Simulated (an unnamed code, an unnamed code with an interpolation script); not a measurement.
# Settings in Wannier-interpolated G0W0: Sr2H6Ru (Fm-3m)

How do the Wannier model and the GW settings move the interpolated bands of Sr2H6Ru (Fm-3m)?

Main program and level: unnamed code; maximally localised Wannier functions, LDA, plane waves, PAW; PAW set soft_1.

### 1. The starting structure

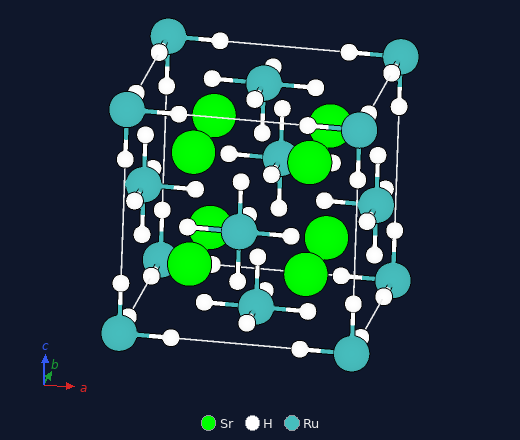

The cell as given, slightly off an axis (strontium green, hydrogen white, ruthenium teal). This picture shows the conventional cell, with its axes. Some periodic images of atoms are drawn too.

The cell and positions come from the Crystallography Open Database and are kept as given unless a step says otherwise.

### 2. Wannier model on 8×8×8

Localised functions give a small Hamiltonian that interpolates between mesh points at no cost.

input.yaml

```yaml
crystal:
  lattice:
    - [0.0, 3.8, 3.8]
    - [3.8, 0.0, 3.8]
    - [3.8, 3.8, 0.0]
  atoms:
    - { symbol: Sr, position: [0.25, 0.25, 0.25] }
    - { symbol: Sr, position: [0.75, 0.75, 0.75] }
    - { symbol: H, position: [0.777, 0.223, 0.223] }
    - { symbol: H, position: [0.223, 0.777, 0.223] }
    - { symbol: H, position: [0.223, 0.777, 0.777] }
    - { symbol: H, position: [0.777, 0.223, 0.777] }
    - { symbol: H, position: [0.223, 0.223, 0.777] }
    - { symbol: H, position: [0.777, 0.777, 0.223] }
    - { symbol: Ru, position: [0.0, 0.0, 0.0] }
kpoints:
  mp_grid: { grid: [4, 4, 4] }
hamiltonian:
  xc: lda
  pseudopotentials: { kind: paw, paw: { folder: soft_1 }, xc_functional: pbe }
scf:
  occupations: { method: fixed }
  n_extra_bands: 58
output:
  wannier:
    kmesh: [8, 8, 8]
    projections: [{ species: H, l: s, shell: 1 }, { species: Ru, l: d, shell: 4 }]
    minimise: true
    write_hr: true
    seedname: w
    conv_tol: 1.0e-06
    max_iter: 20000
    stability_check: false
    disentanglement:
      window: [0.24, 15.76]
      frozen_window: [0.24, 9.66]
      conv_tol: 1.0e-08
```

The run is started by

```bash
> dft run input.yaml --threads 8 --pin off --max-ram 18432MiB --backend cpu --events-out ev --progress --plain --runs-dir out
```

Numbers of over 12 decimals in the logs are rounded to 6 here.

The log of the run:

```text
scf.n_extra_bands = 58 over 21 filled bands (N_el = 42.0): the run solves 79 bands
Engine: dft, x86_64-unknown-linux-gnu
Pseudopotentials: kind: paw
Pseudopotential: Sr, paw, valence charge 10, recommended cutoff 420 eV (normal), soft_1/Sr.paw
Pseudopotential: H, paw, valence charge 1, recommended cutoff 420 eV (normal), soft_1/H.paw
Pseudopotential: Ru, paw, valence charge 16, recommended cutoff 420 eV (normal), soft_1/Ru.paw
Functional definition: SPW92
  exchange = slater_x
  correlation = pw_c
Crystal: 9 atoms, lattice volume = 109.744 Å³
Basis set: ecut = 420 eV, 2109 PW (Γ)
Bands: 79, of which v1, the nominal top of the filled ones, is band 21 counted from 1 (20 counted from 0)
Symmetry: 48 space group operations
Space group: Fm-3m (ITA 225), of the structure as read, at distance tolerance 4.8e-5 Å
k-points: 8 of 64
Non-local potential: Sr, projectors of the file, l = 0: 3, l = 1: 2, l = 2: 2
Non-local potential: H, projectors of the file, l = 0: 2, l = 1: 1
Non-local potential: Ru, projectors of the file, l = 0: 3, l = 1: 2, l = 2: 2, l = 3: 1
PAW form: soft (Blöchl's): semilocal exchange-correlation on the pseudo side does not see the compensation charge
PAW frozen core: Sr, regenerated for the run's functional, and the local potential with it (the file was generated under x = pbe(κ = 0.804, μ = 0.219515), c = pbe(β = 0.066725))
PAW frozen core: Ru, regenerated for the run's functional, and the local potential with it (the file was generated under x = pbe(κ = 0.804, μ = 0.219515), c = pbe(β = 0.066725))
PAW one-centre angular grid: Sr, 110 points (default); XC on 64 Gauss nodes
PAW one-centre angular grid: H, 110 points (default); XC on 64 Gauss nodes
PAW one-centre angular grid: Ru, 590 points (default); XC on 64 Gauss nodes
Initial density: superposition of atomic densities (chi_scale 0.1, normalization cell, long waves kept (reshape's long-wave potential 0.00 eV rms))
Initial wavefunctions: pseudopotential atomic-orbital guess
Functional: x = slater, c = lda
SCF iter   1: F=—  HF=-12754.011437 eV  |F-HF|=—  |Δ(HF+E_count)|=         —  Δρ=1.58e-1  dr2=4.22e1  ethr=3.10e-3  ⟨swp⟩=4.2  Hψ=2350  notcnv=0  defer=429
preconditioner: auto → none  [insulator: Δε(μ)=0.967 eV  Ē_g=25.422 eV  n_scr=14 (ndim 8)  ℏωp=19.4 eV  f_vac=0.000  ε∞_Penn≈1.6]
SCF iter   2: F=—  HF=-12767.473098 eV  |F-HF|=—  |Δ(HF+E_count)|=    1.35e1  Δρ=2.11e-1  dr2=9.33e1  ethr=3.10e-3  ⟨swp⟩=4.0  Hψ=1061  notcnv=0  defer=448
SCF iter   3: F=—  HF=-12749.950566 eV  |F-HF|=—  |Δ(HF+E_count)|=    1.75e1  Δρ=8.46e-2  dr2=1.76e1  ethr=3.10e-3  ⟨swp⟩=3.0  Hψ=965  notcnv=0  defer=415
SCF iter   4: F=—  HF=-12748.056143 eV  |F-HF|=—  |Δ(HF+E_count)|=    1.89e0  Δρ=5.68e-2  dr2=9.17e0  ethr=3.10e-3  ⟨swp⟩=2.0  Hψ=824  notcnv=0  defer=428
SCF iter   5: F=—  HF=-12747.269953 eV  |F-HF|=—  |Δ(HF+E_count)|=   7.86e-1  Δρ=3.80e-2  dr2=4.23e0  ethr=3.10e-3  ⟨swp⟩=1.0  Hψ=728  notcnv=0  defer=415
SCF iter   6: F=—  HF=-12746.591230 eV  |F-HF|=—  |Δ(HF+E_count)|=   6.79e-1  Δρ=8.02e-3  dr2=1.82e-1  ethr=3.10e-3  ⟨swp⟩=1.9  Hψ=359  notcnv=0  defer=440
SCF iter   7: F=—  HF=-12746.560296 eV  |F-HF|=—  |Δ(HF+E_count)|=   3.09e-2  Δρ=1.12e-3  dr2=3.29e-3  ethr=4.32e-4  ⟨swp⟩=1.6  Hψ=674  notcnv=0  defer=440
SCF iter   8: F=—  HF=-12746.559819 eV  |F-HF|=—  |Δ(HF+E_count)|=   4.78e-4  Δρ=1.92e-4  dr2=8.94e-5  ethr=7.83e-6  ⟨swp⟩=2.0  Hψ=281  notcnv=0  defer=447
SCF iter   9: F=—  HF=-12746.559818 eV  |F-HF|=—  |Δ(HF+E_count)|=   5.03e-7  Δρ=5.26e-5  dr2=6.51e-6  ethr=2.13e-7  ⟨swp⟩=2.2  Hψ=299  notcnv=0  defer=413
SCF iter  10: F=—  HF=-12746.559817 eV  |F-HF|=—  |Δ(HF+E_count)|=   7.57e-7  Δρ=8.23e-6  dr2=1.16e-7  ethr=1.55e-8  ⟨swp⟩=1.9  Hψ=331  notcnv=0  defer=413
SCF iter  11: F=-12746.559817 eV  HF=-12746.559817 eV  |F-HF|=2.33e-10  |Δ(HF+E_count)|=   1.21e-9  Δρ=8.93e-7  dr2=3.98e-10  ethr=2.38e-10  ⟨swp⟩=14.0  Hψ=5540  notcnv=0
SCF 1 converged in 11 iterations: F = -12746.559817 eV  dr2 = 3.98e-10
[...]
NSCF: frozen V_eff on 32 k-points
the Wannier pass solved 32 of the 512 points of its mesh, and has the states at the others by symmetry: states obtained by the crystal's operations at points that were solved too leave a residual of 6.81e-13 eV (read by the count's bands and the next), within 5.56e-6 eV
SCF converged after 11 iterations
Free energy (F): -12746.559817 eV
Harris-Foulkes:  -12746.559817 eV  (|F-HF|=2.33e-10)
Internal energy: -12746.559817 eV  (E = F + TS)
E sigma→0 (E₀):  -12746.559817 eV
Fermi energy:    6.366810 eV
--- Per-component energies (eV) ---
  E_band       = -477.197660
  E_kinetic    = 1008.529056
  E_local      = -4023.820649  (includes V_loc(G=0)·N_el)
  E_nonlocal   = 894.738445
  E_hartree    = 1312.192227
  E_xc         = -571.135290
  E_vxc        = -597.393906  (∫ρ·V_xc dr)
  E_paw        = -8570.791939  (= ΣΔE_a)
  E_vpaw       = -383.630465  (= ΣTr[D̂ρ^β])
  E_aug_tail   = -0.004697  (compensation charges beyond the density's cutoff)
  E_ewald      = -2797.426925
  E_core_change = 1.159954  (= ΣΔE_core)
  E_smearing   = -0.000000  (= −TS)
  E_closure    = -0.000000  (closes the sum)
  Σ components = -12746.559817   (vs F -12746.559817, Δ=0.00e0)
--- Band table (eV; the first three rows and the last of 8) ---
  k-point 0: bands = [... 17 lower, 4.2736, 6.3668, 6.3668, 6.3668, 10.0816, 10.0816, 11.0585, 13.7536, ... 54 higher]
  k-point 1: bands = [... 17 lower, 4.6281, 6.2144, 6.3312, 6.3312, 10.0583, 10.0583, 11.5759, 11.8862, ... 54 higher]
  k-point 2: bands = [... 17 lower, 5.0232, 6.0499, 6.2838, 6.2838, 10.1422, 10.1422, 10.4082, 11.2477, ... 54 higher]
  k-point 7: bands = [... 17 lower, 4.9579, 6.1871, 6.1871, 6.3167, 8.8416, 10.3054, 10.3054, 10.4988, ... 54 higher]
Wannier search: line search 1 of at most 20000: gauge-dependent spread (as the search counts it) 2.6180394 Å², largest recent change 5.5e-2 Å² against conv_tol 1.0e-6 Å², 0 stops escaped
```

Elapsed: 5.6 s, on 8 threads of AMD EPYC 9B45 (Zen 5), shared host; peak memory 2 GiB; 22 s of CPU time.

This step gave:

```yaml
gauge_invariant_spread: 23.18 Å²
diagonal_spread: 0.002020 Å²
off_diagonal_spread: 2.431 Å²
total_spread: 25.61 Å²
least_projectability: 0.4284
localisation_steps: 68
disentanglement_steps: 110
r_m_s_interpolation_error: 0.002973 eV
r_m_s_error_near_the_gap: 0.004008 eV
```

Near the gap the model misses directly solved bands by 4.0 meV r.m.s. and by 37 meV at most in the window tested. This tests the starting bands, not the corrections carried with them.

### 3. Wannier model on 4×4×4

input.yaml: that of step 2 with these lines changed.

```diff
@@ -25,3 +25,3 @@
   wannier:
-    kmesh: [8, 8, 8]
+    kmesh: [4, 4, 4]
     projections: [{ species: H, l: s, shell: 1 }, { species: Ru, l: d, shell: 4 }]
```

The log of the run:

```text
[...]
Crystal: 9 atoms, lattice volume = 109.744 Å³
Basis set: ecut = 420 eV, 2109 PW (Γ)
Bands: 79, of which v1, the nominal top of the filled ones, is band 21 counted from 1 (20 counted from 0)
Symmetry: 48 space group operations
[...]
k-points: 8 of 64
[...]
SCF iter   1: F=—  HF=-12754.011437 eV  |F-HF|=—  |Δ(HF+E_count)|=         —  Δρ=1.58e-1  dr2=4.22e1  ethr=3.10e-3  ⟨swp⟩=4.2  Hψ=2350  notcnv=0  defer=429
[...]
SCF iter  11: F=-12746.559817 eV  HF=-12746.559817 eV  |F-HF|=2.33e-10  |Δ(HF+E_count)|=   1.21e-9  Δρ=8.93e-7  dr2=3.98e-10  ethr=2.38e-10  ⟨swp⟩=14.0  Hψ=5540  notcnv=0
SCF 1 converged in 11 iterations: F = -12746.559817 eV  dr2 = 3.98e-10
[...]
NSCF: frozen V_eff on 11 k-points
[...]
SCF converged after 11 iterations
Free energy (F): -12746.559817 eV
[...]
Internal energy: -12746.559817 eV  (E = F + TS)
E sigma→0 (E₀):  -12746.559817 eV
Fermi energy:    6.366810 eV
[...]
--- Band table (eV; the first three rows and the last of 8) ---
  k-point 0: bands = [... 17 lower, 4.2736, 6.3668, 6.3668, 6.3668, 10.0816, 10.0816, 11.0585, 13.7536, ... 54 higher]
  k-point 1: bands = [... 17 lower, 4.6281, 6.2144, 6.3312, 6.3312, 10.0583, 10.0583, 11.5759, 11.8862, ... 54 higher]
  k-point 2: bands = [... 17 lower, 5.0232, 6.0499, 6.2838, 6.2838, 10.1422, 10.1422, 10.4082, 11.2477, ... 54 higher]
  k-point 7: bands = [... 17 lower, 4.9579, 6.1871, 6.1871, 6.3167, 8.8416, 10.3054, 10.3054, 10.4988, ... 54 higher]
[...]
```

Run time: 1.2 s. Hardware: 8 threads; peak memory 0.67 GiB.

This step gave:

```yaml
gauge_invariant_spread: 20.09 Å²
diagonal_spread: 0.001477 Å²
off_diagonal_spread: 2.294 Å²
total_spread: 22.39 Å²
least_projectability: 0.4284
localisation_steps: 18
disentanglement_steps: 38
r_m_s_interpolation_error: 0.02085 eV
r_m_s_error_near_the_gap: 0.02769 eV
```

Near the gap the model misses directly solved bands by 27.7 meV r.m.s. and by 242 meV at most in the window tested. This tests the starting bands, not the corrections carried with them.

Frozen up to 3.29 eV; above it the model need not follow the bands. The electronic bands at the labelled points (eV, zero at the valence-band top; v1 is the highest filled band, c1 the lowest empty one):

| point | v4 | v3 | v2 | v1 | c1 | c2 |
| --- | --- | --- | --- | --- | --- | --- |
| Γ | -2.09 | 0.00 | 0.00 | 0.00 | 4.68 | 4.68 |
| X | -1.35 | -0.62 | -0.06 | -0.06 | 2.09 | 6.46 |
| U | -1.28 | -0.32 | -0.08 | -0.08 | 2.27 | 5.30 |
| jump to K | -1.28 | -0.32 | -0.08 | -0.08 | 2.27 | 5.30 |
| Γ | -2.09 | 0.00 | 0.00 | 0.00 | 4.68 | 4.68 |
| L | -1.34 | -0.32 | -0.08 | -0.08 | 4.11 | 4.11 |
| W | -1.41 | -0.18 | -0.18 | -0.05 | 2.47 | 4.99 |
| X | -1.35 | -0.62 | -0.06 | -0.06 | 2.09 | 6.46 |

The same for Kohn-Sham, solved directly:

| point | v4 | v3 | v2 | v1 | c1 | c2 |
| --- | --- | --- | --- | --- | --- | --- |
| Γ | -2.09 | 0.00 | 0.00 | 0.00 | 3.71 | 3.71 |
| X | -1.35 | -0.62 | -0.06 | -0.06 | 2.09 | 3.38 |
| U | -1.25 | -0.31 | -0.08 | -0.08 | 2.40 | 3.78 |
| K | -1.25 | -0.31 | -0.08 | -0.08 | 2.40 | 3.78 |
| Γ | -2.09 | 0.00 | 0.00 | 0.00 | 3.71 | 3.71 |
| L | -1.34 | -0.32 | -0.08 | -0.08 | 3.78 | 3.78 |
| W | -1.41 | -0.18 | -0.18 | -0.05 | 2.47 | 3.94 |
| X | -1.35 | -0.62 | -0.06 | -0.06 | 2.09 | 3.38 |

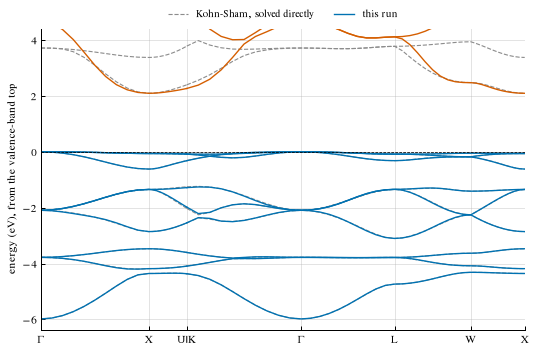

Electronic bands along the path; lines of filled and empty bands in two colours; dashed: Kohn-Sham, solved directly.

### 4. A faulty Wannier input

input.yaml: that of step 3 with these lines changed.

```diff
@@ -34,4 +34,4 @@
     disentanglement:
-      window: [0.24, 15.76]
-      frozen_window: [0.24, 9.66]
+      window: [0.24, 8.46]
+      frozen_window: [0.24, 8.26]
       conv_tol: 1.0e-08
```

The log of the run:

```text
scf.n_extra_bands = 58 over 21 filled bands (N_el = 42.0): the run solves 79 bands
Engine: dft, x86_64-unknown-linux-gnu
Pseudopotentials: kind: paw
Pseudopotential: Sr, paw, valence charge 10, recommended cutoff 420 eV (normal), soft_1/Sr.paw
Pseudopotential: H, paw, valence charge 1, recommended cutoff 420 eV (normal), soft_1/H.paw
Pseudopotential: Ru, paw, valence charge 16, recommended cutoff 420 eV (normal), soft_1/Ru.paw
Functional definition: SPW92
  exchange = slater_x
  correlation = pw_c
Crystal: 9 atoms, lattice volume = 109.744 Å³
Basis set: ecut = 420 eV, 2109 PW (Γ)
Bands: 79, of which v1, the nominal top of the filled ones, is band 21 counted from 1 (20 counted from 0)
Symmetry: 48 space group operations
Space group: Fm-3m (ITA 225), of the structure as read, at distance tolerance 4.8e-5 Å
k-points: 8 of 64
Non-local potential: Sr, projectors of the file, l = 0: 3, l = 1: 2, l = 2: 2
Non-local potential: H, projectors of the file, l = 0: 2, l = 1: 1
Non-local potential: Ru, projectors of the file, l = 0: 3, l = 1: 2, l = 2: 2, l = 3: 1
PAW form: soft (Blöchl's): semilocal exchange-correlation on the pseudo side does not see the compensation charge
PAW frozen core: Sr, regenerated for the run's functional, and the local potential with it (the file was generated under x = pbe(κ = 0.804, μ = 0.219515), c = pbe(β = 0.066725))
PAW frozen core: Ru, regenerated for the run's functional, and the local potential with it (the file was generated under x = pbe(κ = 0.804, μ = 0.219515), c = pbe(β = 0.066725))
PAW one-centre angular grid: Sr, 110 points (default); XC on 64 Gauss nodes
[...]
NSCF: frozen V_eff on 11 k-points
the Wannier pass solved 11 of the 64 points of its mesh, and has the states at the others by symmetry: states obtained by the crystal's operations at points that were solved too leave a residual of 4.94e-13 eV (read by the count's bands and the next), within 6.67e-6 eV
SCF converged after 11 iterations
Free energy (F): -12746.559817 eV
Harris-Foulkes:  -12746.559817 eV  (|F-HF|=2.33e-10)
Internal energy: -12746.559817 eV  (E = F + TS)
E sigma→0 (E₀):  -12746.559817 eV
Fermi energy:    6.366810 eV
--- Per-component energies (eV) ---
  E_band       = -477.197660
  E_kinetic    = 1008.529056
  E_local      = -4023.820649  (includes V_loc(G=0)·N_el)
  E_nonlocal   = 894.738445
  E_hartree    = 1312.192227
  E_xc         = -571.135290
  E_vxc        = -597.393906  (∫ρ·V_xc dr)
  E_paw        = -8570.791939  (= ΣΔE_a)
  E_vpaw       = -383.630465  (= ΣTr[D̂ρ^β])
  E_aug_tail   = -0.004697  (compensation charges beyond the density's cutoff)
  E_ewald      = -2797.426925
  E_core_change = 1.159954  (= ΣΔE_core)
  E_smearing   = -0.000000  (= −TS)
  E_closure    = -0.000000  (closes the sum)
  Σ components = -12746.559817   (vs F -12746.559817, Δ=0.00e0)
--- Band table (eV; the first three rows and the last of 8) ---
  k-point 0: bands = [... 17 lower, 4.2736, 6.3668, 6.3668, 6.3668, 10.0816, 10.0816, 11.0585, 13.7536, ... 54 higher]
  k-point 1: bands = [... 17 lower, 4.6281, 6.2144, 6.3312, 6.3312, 10.0583, 10.0583, 11.5759, 11.8862, ... 54 higher]
  k-point 2: bands = [... 17 lower, 5.0232, 6.0499, 6.2838, 6.2838, 10.1422, 10.1422, 10.4082, 11.2477, ... 54 higher]
  k-point 7: bands = [... 17 lower, 4.9579, 6.1871, 6.1871, 6.3167, 8.8416, 10.3054, 10.3054, 10.4988, ... 54 higher]
Error: output.wannier: at mesh point 0 (counted from 0) output.wannier.disentanglement.window holds 9 states for 11 functions, beside 0 of inner shells that are left out. Raise the window's top, and output.wannier.disentanglement.top_band where it is typed. No Wannier file is written
```

It took 0.9 s on 8 threads; peak memory 0.66 GiB.

The self-consistent loop converged; the step after it was not made. The program's words: output.wannier: at mesh point 0 (counted from 0) output.wannier.disentanglement.window holds 9 states for 11 functions, beside 0 of inner shells that are left out. Raise the window's top, and output.wannier.disentanglement.top_band where it is typed. No Wannier file is written

The fault put into this input: an outer window with too few states.

### 5. G0W0: 4×4×4 mesh, 457 empty bands, screening to 150 eV, PAW set soft_1 files

Now the one-shot GW correction: screening in the RPA, then the self-energy of the levels asked for.

This step: G0W0 on LDA, plane waves, PAW; PAW set soft_1.

input.yaml, the sections that differ from step 4:

```yaml
scf:
  occupations: { method: fixed }
gw:
  n_empty_bands: 457
  ecut_chi: 150.0
  qp_bands: [v9, c1]
  screening: { model: contour_deformation }
# crystal, kpoints, hamiltonian: as in step 4
# output: removed
```

The log of the run:

```text
[...]
Crystal: 9 atoms, lattice volume = 109.744 Å³
Basis set: ecut = 420 eV, 2109 PW (Γ)
Bands: 30, of which v1, the nominal top of the filled ones, is band 21 counted from 1 (20 counted from 0)
Symmetry: 48 space group operations
[...]
k-points: 8 of 64
[...]
0    20      6.3669   -25.2694     3.2672   -21.5864  0.7368     5.9479     5.9512  root
[...]
7    19      6.1872   -23.8521     3.0910   -20.3022  0.7393     5.7243     5.7283  root
     7    20      6.1872   -23.8521     3.0910   -20.3022  0.7393     5.7243     5.7283  root
     7    21      6.3168   -25.0173     3.2324   -21.3877  0.7358     5.9166     5.9196  root
     7    22      8.8417   -10.1486    -3.9386   -14.9633  0.7964     9.7267     9.7178  root
[key lines of the parts left out:]
SCF converged after 11 iterations
Free energy (F): -12746.559817 eV
Fermi energy:    6.366921 eV
```

Run time: 36 s. Hardware: 8 threads; peak memory 2.9 GiB.

The G0W0 gap on the mesh is 3.420 eV.

(Part 1 of 2 ends here.)

[Paths, hosts, dates, memory and timing lines, banners, echoed tables and standing remarks are left out of the program output.]

[Logs are printed without paths, hosts, clocks, repeated set-up lines and the standing remarks that a program may print on its own settings, such as how far it seeks lower states.]

[Runs of the session that timed out or met a known fault of the program may be left out.]

[Hosts, paths, dates, database ids (printed as entryN), source tags and the programs' standing remarks are cut or masked in the printed files.]
